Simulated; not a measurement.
# Rb2MnF4: parallel and opposed starts

Wanted: the moments of Rb2MnF4 and the energy of each order that was tried.

Main program and level: unnamed code; PBEsol with U = 4 eV on Mn d; plane-wave spin-polarised DFT, collinear, default PAW files, self-consistent single point.

### 1. Set-up

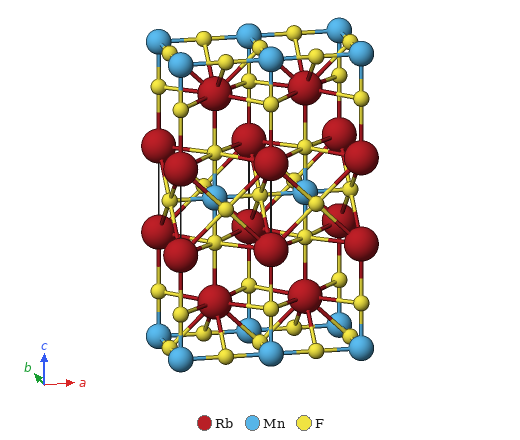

The cell as given, slightly off an axis (rubidium red, manganese blue, fluorine yellow). 2×1×1 cells are drawn. This picture shows the conventional cell, with its axes. Some periodic images of atoms are drawn too.

As a file:

```cif
data_structure
_symmetry_space_group_name_H-M 'I4/mmm'
_symmetry_Int_Tables_number 139
_cell_length_a 4.2000
_cell_length_b 4.2000
_cell_length_c 13.7700
_cell_angle_alpha 90.000
_cell_angle_beta 90.000
_cell_angle_gamma 90.000
_cell_volume 242.90
loop_
_atom_site_label
_atom_site_type_symbol
_atom_site_symmetry_multiplicity
_atom_site_Wyckoff_symbol
_atom_site_fract_x
_atom_site_fract_y
_atom_site_fract_z
_atom_site_occupancy
Rb1 Rb 4 e 0.00000 0.00000 0.35369 1
Mn1 Mn 2 a 0.00000 0.00000 0.00000 1
F1 F 4 e 0.00000 0.00000 0.15275 1
F2 F 4 c 0.00000 0.50000 0.00000 1
```

### 2. Start 1: ferro +

The first start has every moment pointing the same way.

Contents of input.yaml:

```yaml
crystal:
  lattice:
    - [-2.1, 2.1, 6.885]
    - [2.1, -2.1, 6.885]
    - [2.1, 2.1, -6.885]
  atoms:
    - { symbol: Rb, position: [0.35368921, 0.35368921, 0.0] }
    - { symbol: Rb, position: [0.64631079, 0.64631079, 0.0] }
    - { symbol: Mn, position: [0.0, 0.0, 0.0], spin: 4.5 }
    - { symbol: F, position: [0.15274669, 0.15274669, 0.0] }
    - { symbol: F, position: [0.84725331, 0.84725331, 0.0] }
    - { symbol: F, position: [0.5, 0.0, 0.5] }
    - { symbol: F, position: [0.0, 0.5, 0.5] }
magnetization:
  spin_polarized: true
kpoints:
  mp_grid: { grid: [8, 8, 8] }
hamiltonian:
  xc: pbesol
  hubbard:
    sites: [{ species: Mn, l: d, u_eff: 4.0 }]
    projectors: ortho-atomic
scf:
  occupations: { method: fermi_dirac, width: 0.1 }
checkpoint:
  write: ground.run
  compress: false
  write_wavefunctions: false
  write_every: 100000
```

Started as:

```console
dft run input.yaml --threads 4 --pin off --max-ram 15360MiB --backend cpu --events-out ev --progress --plain --runs-dir out
```

Numbers of over 12 decimals in the logs are rounded to 6 here.

What it wrote:

```text
basis.fft_grid_basis auto: the FFT boxes are laid along the combinations [[1, 0, 1], [0, 1, 1], [0, 0, 1]] of the cell's own vectors, 4.200, 4.200 and 7.498 Å long. The dense box has 30×30×54 points. Along the cell's own vectors, as sized, it would have 54×54×54, 3.24 times as many. Of the 16 symmetry operations that the crystal satisfies within crystal.symmetry.tolerance (time reversal apart; of a slab, those that k [...]
Engine: dft, aarch64-unknown-linux-gnu
Pseudopotentials: kind: paw
Pseudopotential: Rb, paw, valence charge 9, recommended cutoff 420 eV (normal), Rb.paw
Pseudopotential: Mn, paw, valence charge 15, recommended cutoff 420 eV (normal), Mn.paw
Pseudopotential: F, paw, valence charge 7, recommended cutoff 420 eV (normal), F.paw
Functional definition: PBEsol
  exchange = pbesol_x
  correlation = pbesol_c
Crystal: 7 atoms, lattice volume = 121.451 Å³
Basis set: ecut = 420 eV, 2323 PW (Γ), FFT grids on a1+a3, a2+a3, a3
Bands: 40, of which v1, the nominal top of the filled ones, is band 31 counted from 1 (30 counted from 0)
Symmetry: 16 space group operations
Space group: I4/mmm (ITA 139), of the structure as read, at distance tolerance 5.0e-5 Å
Magnetic group: BNS 139.531 (UNI 1191), of the structure as read, at distance tolerance 5.0e-5 Å
k-points: 59 of 512
Non-local potential: Rb, projectors of the file, l = 0: 3, l = 1: 2, l = 2: 2
Non-local potential: Mn, projectors of the file, l = 0: 3, l = 1: 2, l = 2: 3, l = 3: 1
Non-local potential: F, projectors of the file, l = 0: 2, l = 1: 2, l = 2: 1
PAW form: soft (Blöchl's): semilocal exchange-correlation on the pseudo side does not see the compensation charge
PAW frozen core: Rb, regenerated for the run's functional, and the local potential with it (the file was generated under x = pbe(κ = 0.804, μ = 0.219515), c = pbe(β = 0.066725))
PAW frozen core: Mn, regenerated for the run's functional, and the local potential with it (the file was generated under x = pbe(κ = 0.804, μ = 0.219515), c = pbe(β = 0.066725))
PAW frozen core: F, regenerated for the run's functional, and the local potential with it (the file was generated under x = pbe(κ = 0.804, μ = 0.219515), c = pbe(β = 0.066725))
PAW one-centre angular grid: Rb, 110 points (default); XC on 64 Gauss nodes
PAW one-centre angular grid: Mn, 590 points (default); XC on 64 Gauss nodes
PAW one-centre angular grid: F, 110 points (default); XC on 64 Gauss nodes
Initial density: superposition of atomic densities (chi_scale 0.1, normalization cell, long waves kept (reshape's long-wave potential 0.15 eV rms))
Starting moments: Σ|m| = 4.5 μB on 1 of 7 sites
Initial wavefunctions: pseudopotential atomic-orbital guess
Functional: x = pbesol(κ = 0.804, μ = 0.123457), c = pbesol(β = 0.046)
SCF iter   1: F=—  HF=-13527.718318 eV  |F-HF|=—  |Δ(HF+E_count)|=         —  Δρ=3.02e-1 (↑1.44e-1 ↓3.02e-1)  dr2=2.22e2  dr2_m=1.05e1  M=2.265 μB ∫|m|=2.265 μB  β_m=0.30  ethr=3.10e-3  ⟨swp⟩=8.1  Hψ=21286  notcnv=0  defer=4
preconditioner: auto → Kerker (q_TF=auto, 2.432 Å⁻¹)  [metal: Δε(μ)=0.002 eV  Ē_g=12.661 eV  σ=0.100 eV  W_gap=0.00  n_scr=32 (ndim 8)  ℏωp=23.6 eV  f_vac=0.027  D(μ)=12.05/eV (n_scr^D=156)]
spin=Collinear: Kerker preconditioning applied to the charge; magnetization (m = ρ↑ − ρ↓) channel mixes plain (no charge-response kernel on spin).
SCF iter   2: F=—  HF=-13511.223878 eV  |F-HF|=—  |Δ(HF+E_count)|=    1.65e1  Δρ=6.79e-2 (↑3.90e-2 ↓6.79e-2)  dr2=5.73e0  dr2_m=1.45e0  M=4.993 μB ∫|m|=4.993 μB  β_m=1.00  ethr=3.10e-3  ⟨swp⟩=5.2  Hψ=16251  notcnv=0  defer=287
SCF iter   3: F=—  HF=-13510.346468 eV  |F-HF|=—  |Δ(HF+E_count)|=   8.77e-1  Δρ=2.61e-2 (↑2.10e-2 ↓2.61e-2)  dr2=2.49e0  dr2_m=2.90e-2  M=5.000 μB ∫|m|=5.004 μB  β_m=1.00  ethr=3.10e-3  ⟨swp⟩=3.9  Hψ=11067  notcnv=0  defer=213
SCF iter   4: F=—  HF=-13510.501224 eV  |F-HF|=—  |Δ(HF+E_count)|=   1.55e-1  Δρ=1.82e-2 (↑1.82e-2 ↓9.10e-3)  dr2=8.29e-1  dr2_m=7.11e-2  M=5.000 μB ∫|m|=5.005 μB  β_m=0.30  ethr=3.10e-3  ⟨swp⟩=3.5  Hψ=10929  notcnv=0  defer=330
Mixer restart at iter 4: flushing history
spin-set hold released at iteration 4 (site moments contracting): the magnetisation degrees of freedom join the quasi-Newton model from the next iteration; the mixer history was flushed
SCF iter   5: F=—  HF=-13510.571219 eV  |F-HF|=—  |Δ(HF+E_count)|=   7.00e-2  Δρ=8.74e-3 (↑8.74e-3 ↓5.76e-3)  dr2=4.24e-1  dr2_m=2.00e-2  M=5.000 μB ∫|m|=5.005 μB  β_m=0.52  ethr=1.36e-3  ⟨swp⟩=2.7  Hψ=8721  notcnv=0  defer=314
SCF iter   6: F=—  HF=-13510.725184 eV  |F-HF|=—  |Δ(HF+E_count)|=   1.54e-1  Δρ=3.46e-3 (↑3.46e-3 ↓3.42e-3)  dr2=1.73e-1  dr2_m=1.89e-3  M=5.000 μB ∫|m|=5.005 μB  β_m=0.66  ethr=6.95e-4  ⟨swp⟩=3.5  Hψ=9416  notcnv=0  defer=313
SCF iter   7: F=—  HF=-13510.703065 eV  |F-HF|=—  |Δ(HF+E_count)|=   2.21e-2  Δρ=1.65e-3 (↑1.61e-3 ↓1.65e-3)  dr2=5.49e-2  dr2_m=8.30e-6  M=5.000 μB ∫|m|=5.005 μB  β_m=0.83  ethr=2.83e-4  ⟨swp⟩=3.1  Hψ=8421  notcnv=0  defer=311
SCF iter   8: F=—  HF=-13510.689535 eV  |F-HF|=—  |Δ(HF+E_count)|=   1.35e-2  Δρ=1.33e-3 (↑1.28e-3 ↓1.33e-3)  dr2=1.22e-2  dr2_m=1.96e-4  M=5.000 μB ∫|m|=5.005 μB  β_m=0.77  ethr=8.99e-5  ⟨swp⟩=2.9  Hψ=8668  notcnv=0  defer=307
SCF iter   9: F=—  HF=-13510.686278 eV  |F-HF|=—  |Δ(HF+E_count)|=   3.26e-3  Δρ=4.80e-4 (↑4.80e-4 ↓4.70e-4)  dr2=4.68e-3  dr2_m=1.44e-5  M=5.000 μB ∫|m|=5.005 μB  β_m=0.88  ethr=2.00e-5  ⟨swp⟩=2.0  Hψ=6636  notcnv=0  defer=310
SCF iter  10: F=—  HF=-13510.685816 eV  |F-HF|=—  |Δ(HF+E_count)|=   4.62e-4  Δρ=3.54e-4 (↑3.54e-4 ↓3.48e-4)  dr2=1.08e-3  dr2_m=8.92e-6  M=5.000 μB ∫|m|=5.005 μB  β_m=0.94  ethr=7.67e-6  ⟨swp⟩=2.2  Hψ=6404  notcnv=0  defer=310
SCF iter  11: F=—  HF=-13510.686238 eV  |F-HF|=—  |Δ(HF+E_count)|=   4.21e-4  Δρ=3.16e-4 (↑3.16e-4 ↓3.01e-4)  dr2=4.27e-4  dr2_m=5.36e-7  M=5.000 μB ∫|m|=5.005 μB  β_m=0.85  ethr=1.78e-6  ⟨swp⟩=2.0  Hψ=7346  notcnv=0  defer=310
SCF iter  12: F=—  HF=-13510.686363 eV  |F-HF|=—  |Δ(HF+E_count)|=   1.26e-4  Δρ=7.14e-5 (↑7.14e-5 ↓6.27e-5)  dr2=2.71e-5  dr2_m=7.77e-7  M=5.000 μB ∫|m|=5.005 μB  β_m=0.92  ethr=7.00e-7  ⟨swp⟩=2.0  Hψ=7065  notcnv=0  defer=310
SCF iter  13: F=—  HF=-13510.686409 eV  |F-HF|=—  |Δ(HF+E_count)|=   4.61e-5  Δρ=2.36e-5 (↑2.33e-5 ↓2.36e-5)  dr2=4.18e-6  dr2_m=3.94e-9  M=5.000 μB ∫|m|=5.005 μB  β_m=0.96  ethr=4.44e-8  ⟨swp⟩=2.0  Hψ=6929  notcnv=0  defer=310
SCF iter  14: F=—  HF=-13510.686416 eV  |F-HF|=—  |Δ(HF+E_count)|=   6.30e-6  Δρ=1.57e-5 (↑1.57e-5 ↓6.36e-6)  dr2=2.90e-7  dr2_m=3.88e-8  M=5.000 μB ∫|m|=5.005 μB  β_m=0.98  ethr=6.86e-9  ⟨swp⟩=2.0  Hψ=7133  notcnv=0  defer=310
iter 15 met the thresholds in force, and the SCF goes on: an eigenvalue changes by 1.13 meV, over its tolerance of 0.50 meV (output.eigenvalues, Limitations)
SCF iter  15: F=-13510.686416 eV  HF=-13510.686416 eV  |F-HF|=2.20e-8  |Δ(HF+E_count)|=   9.69e-8  Δρ=5.06e-6 (↑5.06e-6 ↓4.06e-6)  dr2=6.79e-8  dr2_m=3.00e-9  M=5.000 μB ∫|m|=5.005 μB  β_m=0.91  ethr=1.64e-10  ⟨swp⟩=11.9  Hψ=20006  notcnv=0
SCF iter  16: F=-13510.686416 eV  HF=-13510.686416 eV  |F-HF|=6.06e-9  |Δ(HF+E_count)|=   9.05e-9  Δρ=1.66e-6 (↑1.66e-6 ↓1.56e-6)  dr2=1.08e-8  dr2_m=2.43e-10  M=5.000 μB ∫|m|=5.005 μB  ethr=1.11e-10  ⟨swp⟩=1.0  Hψ=12630  notcnv=0
SCF 1 converged in 16 iterations: F = -13510.686416 eV  dr2 = 1.08e-8
  greatest PAW one-centre occupation: 1.005 electrons in one spin orbital (limit 2), on the Mn atom at site 2 (counted from 0), in its partial waves of l = 1
SCF converged after 16 iterations
an eigenvalue changed by more than its tolerance at an iteration that met the thresholds in force, so the SCF went on 1 time: the last check found none over its tolerance
Magnetization: 5.0000 μB (33.0000 up, 28.0000 down)
Absolute magnetization: 5.0052 μB (∫|ρ↑−ρ↓|, with the PAW one-centre terms)
Spin contamination: 0.0044 ħ² per cell (⟨S²⟩ above its minimum at these occupations)
Per-site moments (μB) at R_I (Å): [(0.00106385, 1.141378631415), (0.00106385, 1.141379), (4.204159, 0.866250), (0.028333, 0.867620), (0.028333, 0.867620), (0.052371, 0.866250), (0.052371, 0.866250)]
Free energy (F): -13510.686416 eV
Harris-Foulkes:  -13510.686416 eV  (|F-HF|=6.06e-9)
Internal energy: -13510.686416 eV  (E = F + TS)
E sigma→0 (E₀):  -13510.686416 eV
Entropy (-TS):   -0.000000 eV (-0.000 meV/atom)
Fermi energy:    7.264166 eV
--- Per-component energies (eV) ---
  E_band       = -596.149235
  E_kinetic    = 1510.883934
  E_local      = -6956.333543  (includes V_loc(G=0)·N_el)
  E_nonlocal   = 902.713716
  E_hartree    = 2713.700911
  E_xc         = -684.577143
  E_vxc        = -821.456613  (∫ρ·V_xc dr)
  E_hubbard    = 0.490236  (on-site DFT+U / exact-exchange correction)
  E_vhub       = -9.494814  (the Hubbard potential's part of the band-sum identity)
  E_paw        = -7192.112254  (= ΣΔE_a)
  E_vpaw       = -649.871079  (= ΣTr[D̂ρ^β])
  E_aug_tail   = 0.008060  (compensation charges beyond the density's cutoff)
  E_ewald      = -3806.047096
  E_core_change = 0.586762  (= ΣΔE_core)
  E_smearing   = -0.000000  (= −TS)
  E_closure    = 0.000000  (closes the sum)
  Σ components = -13510.686416   (vs F -13510.686416, Δ=0.00e0)
Occupation matrices written to <dir>
```

The job ended after 17 s (4 threads of Arm Neoverse V2, shared host; peak memory 0.78 GiB; 65 s of CPU time).

Site moment by atom:

```csv
atom,site moment (μB)
Rb1,0.00
Rb2,0.00
Mn3,4.20
F4,0.03
F5,0.03
F6,0.05
F7,0.05
```

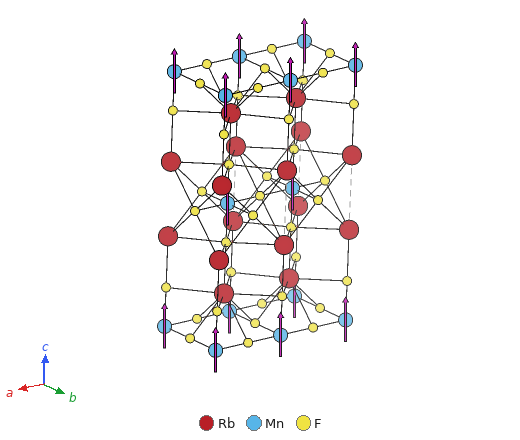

Site moment as arrows, the longest 4.20 μB. Up and down stand for the sign. Arrows give size and sign along the axis of quantisation, drawn up and down the page. 2×1×1 conventional cells are drawn. Some periodic images of atoms are drawn too.

The run ends ferromagnetic, with moments up to 4.20 μB.

### 3. Order 2, typed as antiferro q=(0,0,1/2) +−

Wavevectors q are in fractions of the reciprocal vectors of the first cell as typed.

Opposed moments come next; the k mesh has the same density, so that energies compare.

To compare like with like, the orbital state of the lowest run so far is carried over.

This order needs a doubled cell of 14 atoms.

Contents of input.yaml:

```yaml
crystal:
  lattice:
    - [-2.1, 2.1, 6.885]
    - [2.1, -2.1, 6.885]
    - [4.2, 4.2, -13.77]
  atoms:
    - { symbol: Rb, position: [0.35368921, 0.35368921, 0.0] }
    - { symbol: Rb, position: [0.35368921, 0.35368921, 0.5] }
    - { symbol: Rb, position: [0.64631079, 0.64631079, 0.0] }
    - { symbol: Rb, position: [0.64631079, 0.64631079, 0.5] }
    - { symbol: Mn, position: [0.0, 0.0, 0.0], spin: 4.5 }
    - { symbol: Mn, position: [0.0, 0.0, 0.5], spin: -4.5 }
    - { symbol: F, position: [0.15274669, 0.15274669, 0.0] }
    - { symbol: F, position: [0.15274669, 0.15274669, 0.5] }
    - { symbol: F, position: [0.84725331, 0.84725331, 0.0] }
    - { symbol: F, position: [0.84725331, 0.84725331, 0.5] }
    - { symbol: F, position: [0.5, 0.0, 0.25] }
    - { symbol: F, position: [0.5, 0.0, 0.75] }
    - { symbol: F, position: [0.0, 0.5, 0.25] }
    - { symbol: F, position: [0.0, 0.5, 0.75] }
magnetization:
  spin_polarized: true
kpoints:
  mp_grid: { grid: [8, 8, 4] }
hamiltonian:
  xc: pbesol
  hubbard:
    occupation_matrices:
      a2_more:
        matrix:
          - [0.9961, 0.0, 0.0, 0.0, 0.0]
          - [0.0, 0.998, 0.0, 0.0, 0.0]
          - [0.0, 0.0, 0.998, 0.0, 0.0]
          - [0.0, 0.0, 0.0, 0.9955, 0.0]
          - [0.0, 0.0, 0.0, 0.0, 0.998]
      a2_less:
        matrix:
          - [0.0864, 0.0, 0.0, 0.0, 0.0]
          - [0.0, 0.0292, 0.0, 0.0, 0.0]
          - [0.0, 0.0, 0.0292, 0.0, 0.0]
          - [0.0, 0.0, 0.0, 0.0774, 0.0]
          - [0.0, 0.0, 0.0, 0.0, 0.0271]
    sites:
      - { site: 4, l: d, u_eff: 4.0, starting_ns: [{ spin: up, occupation_matrix: a2_more }, { spin: down, occupation_matrix: a2_less }] }
      - { site: 5, l: d, u_eff: 4.0, starting_ns: [{ spin: up, occupation_matrix: a2_less }, { spin: down, occupation_matrix: a2_more }] }
    projectors: ortho-atomic
scf:
  occupations: { method: fermi_dirac, width: 0.1 }
  lower_state_search: "off"
checkpoint:
  write: ground.run
  compress: false
  write_wavefunctions: false
  write_every: 100000
```

What it wrote:

```text
[...]
Crystal: 14 atoms, lattice volume = 242.903 Å³
Basis set: ecut = 420 eV, 4693 PW (Γ), FFT grids on a1+a2+a3, a2, −a1+a2
Bands: 80, of which v1, the nominal top of the filled ones, is band 61 counted from 1 (60 counted from 0)
Symmetry: 8 space group operations
[...]
k-points: 55 of 256
[...]
Starting moments: Σ|m| = 9 μB on 2 of 14 sites
Starting magnetic order: antiferromagnet; a translation exchanges its spin sublattices: spin-degenerate at every k-point
[...]
SCF iter   1: F=—  HF=-27055.692671 eV  |F-HF|=—  |Δ(HF+E_count)|=         —  Δρ=2.33e-1 (↑2.33e-1 ↓2.33e-1)  dr2=4.38e2  dr2_m=1.92e1  M=0.000 μB ∫|m|=3.392 μB  β_m=0.30  ethr=3.10e-3  ⟨swp⟩=6.1  Hψ=17772  notcnv=0  defer=296
[...]
SCF iter   2: F=—  HF=-27023.447174 eV  |F-HF|=—  |Δ(HF+E_count)|=    3.22e1  Δρ=5.45e-2 (↑5.45e-2 ↓5.45e-2)  dr2=1.10e1  dr2_m=2.87e0  M=0.000 μB ∫|m|=9.666 μB  β_m=1.00  ethr=3.10e-3  ⟨swp⟩=6.9  Hψ=15428  notcnv=0  defer=365
[...]
spin=Collinear: Resta preconditioning applied to the charge; magnetization (m = ρ↑ − ρ↓) channel mixes plain (no charge-response kernel on spin).
SCF iter   3: F=—  HF=-27020.931079 eV  |F-HF|=—  |Δ(HF+E_count)|=    2.52e0  Δρ=2.27e-2 (↑2.27e-2 ↓2.27e-2)  dr2=4.29e0  dr2_m=4.69e-2  M=0.000 μB ∫|m|=9.751 μB  β_m=1.00  ethr=3.10e-3  ⟨swp⟩=4.0  Hψ=9427  notcnv=0  defer=518
[...]
SCF iter  14: F=-27021.412779 eV  HF=-27021.412779 eV  |F-HF|=4.14e-9  |Δ(HF+E_count)|=   1.81e-8  Δρ=7.21e-7 (↑7.21e-7 ↓7.21e-7)  dr2=4.18e-9  dr2_m=2.07e-10  M=0.000 μB ∫|m|=9.766 μB  ethr=6.02e-12  ⟨swp⟩=1.0  Hψ=11722  notcnv=0
SCF 1 converged in 14 iterations: F = -27021.412779 eV  dr2 = 4.18e-9
[...]
SCF converged after 14 iterations
[...]
Magnetization: 0.0000 μB (61.0000 up, 61.0000 down)
Absolute magnetization: 9.7691 μB (∫|ρ↑−ρ↓|, with the PAW one-centre terms)
[...]
Per-site moments (μB) at R_I (Å): [(0.000497296, 1.141378631415), (-0.000497296, 1.141379), (0.000497296, 1.141379), (-0.000497296, 1.141379), (4.189008, 0.866250), (-4.189008, 0.866250), (0.026773, 0.867620), (-0.026773, 0.867620), (0.026773, 0.867620), (-0.026773, 0.867620), (-4.4283470923844774e-17, 0.866250), (3.817935433011892e-17, 0.866250), (3.3891706022173257e-18, 0.866250), (-1.006011225348261e-17, 0.866250)]
Free energy (F): -27021.412779 eV
[...]
Internal energy: -27021.412779 eV  (E = F + TS)
E sigma→0 (E₀):  -27021.412779 eV
Fermi energy:    7.027323 eV
[...]
--- Specified on-site occupations, and those of the state reported ---
  electrons in the specified blocks: 10.4698 specified, 10.4926 found
  site 4 (l=d) ↓: largest change of an orbital's occupation 0.0068; electrons 0.2493 specified, 0.2599 found; spectral distance 0.0072
  site 5 (l=d) ↑: largest change of an orbital's occupation 0.0068; electrons 0.2493 specified, 0.2599 found; spectral distance 0.0072
[...]
Occupation matrices written to <dir>
```

Wall time 37 s (4 threads); peak memory 1.9 GiB.

Site moment by atom:

```csv
atom,site moment (μB)
Rb1,0.00
Rb2,0.00
Rb3,0.00
Rb4,0.00
Mn5,4.19
Mn6,-4.19
F7,0.03
F8,-0.03
F9,0.03
F10,-0.03
F11,0.00
F12,0.00
F13,0.00
F14,0.00
```

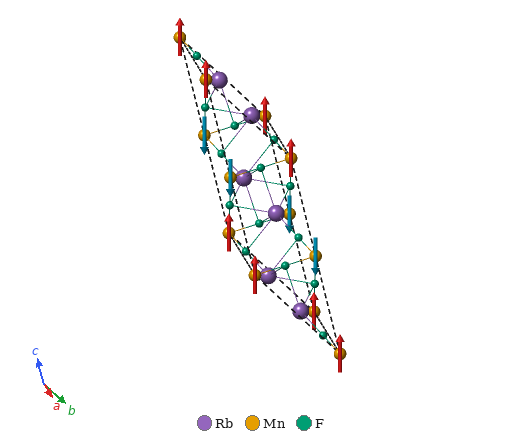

Site moment as arrows, the longest 4.19 μB. Up and down stand for the sign. Arrows give size and sign along the axis of quantisation, drawn up and down the page. The two directions have two colours. Some periodic images of atoms are drawn too.

The run ends antiferromagnetic, with moments up to 4.19 μB, 2.85 meV an atom below the first run in free energy.

[end of part 1 of 2]

[Logs and program files are shortened in this print: banners, set-up blocks, solver, clock and traceback lines can be left out without a mark of their own.]

[Logs are printed without paths, hosts, clocks, repeated set-up lines and the standing remarks that a program may print on its own settings, such as how far it seeks lower states.]

[Hosts, paths, dates, database ids (printed as entryN), source tags and the programs' standing remarks are cut or masked in the printed files.]

[Where a cell is said to come from a database of computed structures, the database is the Materials Project.]
